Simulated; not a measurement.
# LiBr: ε₂ with and without spin–orbit coupling

LiBr, cubic, space group Fm3̄m (No. 225), with a = 5.501 Å. Both runs use PBE on 8 × 8 × 8 k-points, from independent transitions between the bands; one adds spin–orbit coupling. The plot shows ε₂.

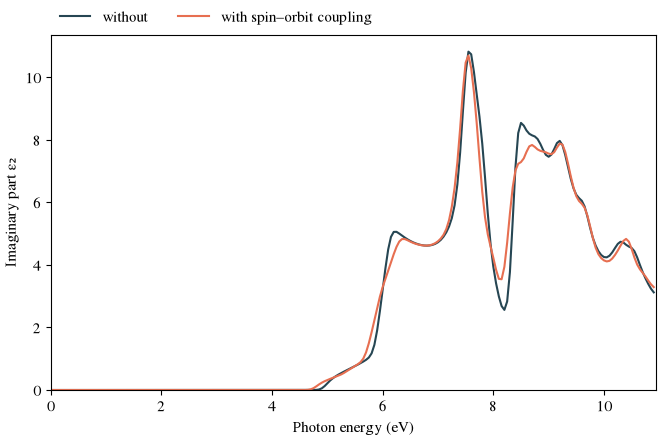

| run | smallest vertical gap (eV) | ε∞ | one peak of ε₂ (eV) |
| --- | --- | --- | --- |
| without | 4.94 | 3.73 | 7.6 |
| with spin–orbit coupling | 4.76 | 3.74 | 7.5 |

The coupling changes the smallest vertical gap by −0.18 eV. In the range drawn the two curves lie at most 17 % of the tallest peak apart. Small bumps can be left over from the k-mesh. No excitons are included, and in a crystal with so wide a gap they dominate the measured onset. Local fields are left out. PBE as a rule gives too small a gap.

Unless a measurement is named, the values are calculated.

Run times and hardware (SCF and optical response, LiBr, 2 atoms, k-mesh 7×7×7, cutoff 420 eV, dense mesh 8×8×8), all on 4 threads of Intel Xeon Platinum 8259CL at 2.50GHz (Skylake/Cascade Lake), shared host:

| level | wall time |
| --- | --- |
| PBE | 2.9 s |
| PBE, spin-orbit | 11 s |
